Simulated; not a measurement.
# ScGa3: elastic constants, part 2 of 2

Aim: for ScGa3, find the equilibrium cell, relax to small forces and stress and compute the elastic constants.

DFT r2SCAN, scalar-relativistic, plane waves, PAW.

## 4. Relaxing to 0.001 eV/Å, with the smearing for a metal

Response runs need a geometry at rest under their own mesh and occupations; hence this stricter relaxation.

Contents of input.yaml:

```yaml
crystal:
  lattice:
    - [4.0754392136, 0.0, 0.0]
    - [0.0, 4.0754392136, 0.0]
    - [0.0, 0.0, 4.0754392136]
  atoms:
    - { symbol: Sc, position: [0.0, 0.0, 0.0] }
    - { symbol: Ga, position: [0.0, 0.5, 0.5] }
    - { symbol: Ga, position: [0.5, 0.0, 0.5] }
    - { symbol: Ga, position: [0.5, 0.5, 0.0] }
basis:
  ecutwfc: 500
kpoints:
  mp_grid: { grid: [10, 10, 10] }
hamiltonian:
  xc: r2scan
scf:
  occupations: { method: fermi_dirac, width: 0.15 }
output:
  forces: true
  stress: true
  eigenvalues: true
relax:
  adjacent_minimum: "off"
  f_tol: 0.001
  max_steps: 60
  cell: { stress_tol: 0.01 }
```

The run is started by

```bash
$ dft run input.yaml --threads 2 --pin off --max-ram 5120MiB --backend cpu --events-out ev --progress --plain --runs-dir out
```

Log, shortened:

```text
Warning: RAYON_NUM_THREADS=2 ignored (pool sized by the plan → 2); use --threads N
band count auto-derived: 31 (N_el = 50.0; filled up to band 25; 30 by the electrons, moments and atoms)
[...]
Pseudopotentials: kind: paw
Pseudopotential: Sc, paw, valence charge 11, recommended cutoff 500 eV (meta_gga), Sc.paw
Pseudopotential: Ga, paw, valence charge 13, recommended cutoff 500 eV (meta_gga), Ga.paw
Functional definition: r2SCAN
[...]
Crystal: 4 atoms, lattice volume = 67.690 Å³
Basis set: ecut = 500 eV, 1743 PW (Γ), exchange–correlation on 120×120×120 points (64 copies of the dense FFT grid, shifted against one another)
Bands: 31, of which v1, the nominal top of the filled ones, is band 25 counted from 1 (24 counted from 0)
Symmetry: 48 space group operations
Space group: Pm-3m (ITA 221), of the structure as read, at distance tolerance 4.1e-5 Å
k-points: 56 of 1000
[...]
--- Stress (GPa, compression-positive) ---
        0.000271      -0.000000      -0.000000
       -0.000000       0.000271       0.000000
       -0.000000       0.000000       0.000271
  P = ⅓ Tr σ = 0.0003 GPa (0.003 kbar)
--- Band table (eV; the first three rows and the last of 56) ---
[...]
--- Relaxed structure (3 steps of the walk, 3 accepted, 1 SCFs on fresh bases) ---
  F+E_penalty+E_count = -13513.52534743 eV   max|allowed force component| = 4.339e-30 eV/Å   (the final SCF, on the basis selected at the relaxed cell)
  cell:  # Å, volume = 67.7280 Å³
    - [4.076205522757072, -4.81482486096809e-35, 3.209883240645393e-35]
    - [-4.81482486096809e-35, 4.076205522757072, -1.6049416203226965e-35]
    - [3.209883240645393e-35, -1.6049416203226965e-35, 4.076205522757072]
  atoms:
    - { symbol: Sc, position: [4.768771883168948e-36, 6.7685794471713985e-37, -4.6149405321680164e-37] }
    - { symbol: Ga, position: [-5.691759989718957e-36, 0.5, 0.5] }
    - { symbol: Ga, position: [0.5, 1.1691182681178318e-36, 0.5] }
    - { symbol: Ga, position: [0.5, 0.5, 3.999615127917151e-37] }
```

Run time: 58 s. Hardware: 2 threads of AMD EPYC (Zen 3), shared host; peak memory 0.59 GiB.

The steps of the relaxation:

| step | energy from step 1 (eV/cell) | largest force component (eV/Å) | pressure (GPa) | volume (Å³) |
| --- | --- | --- | --- | --- |
| 1 | 0.0000 | 0.0000 | 0.05 | 67.69 |
| 2 | 0.0000 | 0.0000 | -0.02 | 67.75 |
| 3 | 0.0000 | 0.0000 | 0.00 | 67.73 |
| 4 | 0.0000 | 0.0000 | 0.00 | 67.73 |

Step 1 is the start. Step 4 repeats the geometry before it on a plane-wave basis chosen anew for that cell, so its energy need not be comparable with the rows above.

|  | before | after | change |
| --- | --- | --- | --- |
| a (Å) | 4.075 | 4.076 | 0.0 % |
| b (Å) | 4.075 | 4.076 | 0.0 % |
| c (Å) | 4.075 | 4.076 | 0.0 % |
| volume (Å³/atom) | 16.92 | 16.93 | +0.1 % |
| shortest distance (Å) | 2.882 | 2.882 | 0.0 % |
| space group (0.01 Å) | Pm-3m | Pm-3m | same |

Forces and stress were held to the start's 48 operations: a distortion of lower symmetry was not tested.

## 5. Elastic constants, atoms relaxed

input.yaml, as its differences from that of step 4:

```diff
@@ -2,5 +2,5 @@
   lattice:
-    - [4.0754392136, 0.0, 0.0]
-    - [0.0, 4.0754392136, 0.0]
-    - [0.0, 0.0, 4.0754392136]
+    - [4.0762055228, 0.0, 0.0]
+    - [0.0, 4.0762055228, 0.0]
+    - [0.0, 0.0, 4.0762055228]
   atoms:
@@ -22,6 +22,5 @@
   eigenvalues: true
-relax:
-  adjacent_minimum: "off"
-  f_tol: 0.001
-  max_steps: 60
-  cell: { stress_tol: 0.01 }
+elastic:
+  mode: relaxed_ion
+  amplitude: 0.005
+  stencil: two_point
```

The run is started by

```bash
$ dft run input.yaml --threads 2 --pin off --max-ram 5120MiB --backend cpu --events-out ev --progress --plain --runs-dir out
```

Log, shortened:

```text
Warning: RAYON_NUM_THREADS=2 ignored (pool sized by the plan → 2); use --threads N
band count auto-derived: 32 (N_el = 50.0; filled up to band 25; 30 by the electrons, moments and atoms)
[...]
[... 4 set-up lines as earlier in the session ...]
[...]
Crystal: 4 atoms, lattice volume = 67.728 Å³
Basis set: ecut = 500 eV, 1743 PW (Γ), exchange–correlation on 120×120×120 points (64 copies of the dense FFT grid, shifted against one another)
Bands: 32, of which v1, the nominal top of the filled ones, is band 25 counted from 1 (24 counted from 0)
[... 2 set-up lines as earlier in the session ...]
k-points: 56 of 1000
[...]
  moduli (Voigt/Reuss/Hill, GPa): K = 82.57/82.57/82.57   G = 44.26/43.56/43.91   E = 111.90   ν = 0.274
  mechanically stable: yes (min eigenvalue of sym C = 39.61 GPa)
  strain η (Voigt 11):  stress-route row diagonal C_11 = 150.87 GPa, energy-path curvature d²(F+E_count+ΔE)/dδ²/Ω₀ = 150.88 GPa
         δ    σ_11 (GPa)             F (eV)   n_scf  n_hpsi   n_pw
    -5.000e-3      -0.7693      -13513.5245454      13  106600   1743   relax 0 steps, max|allowed force component| 1.85e-28 eV/Å
     5.000e-3       0.7394      -13513.5245752      10   95282   1763   relax 0 steps, max|allowed force component| 3.25e-30 eV/Å
  strain η (Voigt 23):  stress-route row diagonal C_44 = 39.61 GPa, energy-path curvature d²(F+E_count+ΔE)/dδ²/Ω₀ = 39.65 GPa
         δ    σ_23 (GPa)             F (eV)   n_scf  n_hpsi   n_pw
    -5.000e-3      -0.1981      -13513.5251476      11  129264   1745   relax 0 steps, max|allowed force component| 6.31e-30 eV/Å
     5.000e-3       0.1981      -13513.5251476       9  130356   1745   relax 0 steps, max|allowed force component| 9.37e-30 eV/Å
```

Run time: 4 min. Hardware: 2 threads of AMD EPYC (Zen 3), shared host; peak memory 0.82 GiB.

Derived from the tensor and the density, 6.231 g/cm³, with v_l = √((B+4G/3)/ρ), v_t = √(G/ρ), v_m = [(2/v_t³+1/v_l³)/3]^(−1/3) and Θ = (ħ/k_B)·v_m·(6π²n/V)^(1/3):

| quantity | value |
| --- | --- |
| bulk modulus B | 82.6 GPa |
| shear modulus G | 43.9 GPa |
| B/G | 1.88 |
| universal anisotropy index | 0.08 |
| sound speeds v_l, v_t | 4759, 2655 m/s |
| Debye temperature Θ | 343 K |

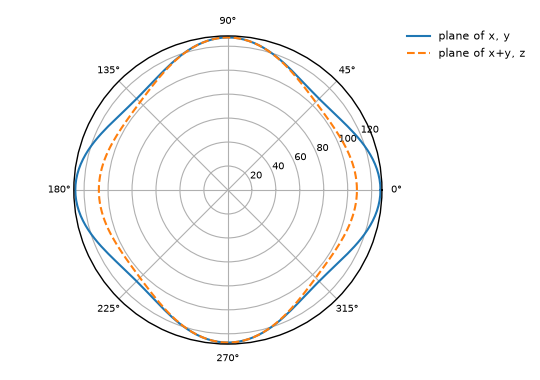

Young's modulus (GPa, as the radius) by direction in planes through the Cartesian axes; the angle runs from the first direction named to the second, and planes that repeat another are left out.

## 6. Outcome

The summary covers parts 1 to 2. Changes of volume or cell count from the first structure of part 1.

| quantity | value |
| --- | --- |
| relaxed cell | a = 4.076 Å, b = 4.076 Å, c = 4.076 Å, α = 90.00°, β = 90.00°, γ = 90.00° |
| space group (0.01 Å) | Pm-3m (No. 221) |
| volume | 16.93 Å³/atom |
| C11, C12, C44 (relaxed-ion) | 151, 48, 40 GPa |
| B, G, E (Hill) (relaxed-ion) | 83, 44, 112 GPa |
| Poisson ratio (relaxed-ion) | 0.27 |
| Debye temperature | 343 K |

**Reading.** The relaxed volume is 1.4 % smaller than at the start. The start is a reported cell, which holds thermal expansion that this zero-temperature run lacks. Measured lattice constant a of ScGa3: 4.0919 Å (powder; “Type-I superconductivity in ScGa3 and LuGa3 single crystals”, 2012, arxiv:1205.6836). This calculation gives 4.076 Å (-0.4 %). That is the cell relaxed with r2SCAN, without thermal expansion or zero-point motion. The tensor is positive definite (least eigenvalue 40 GPa), so the crystal resists every homogeneous strain. B/G = 1.88 lies over 1.75, which by Pugh's rule of thumb suggests ductile behaviour; Young's modulus ranges from about 102 to 127 GPa with direction. In a metal such response values depend on mesh and smearing, which were not converged here.
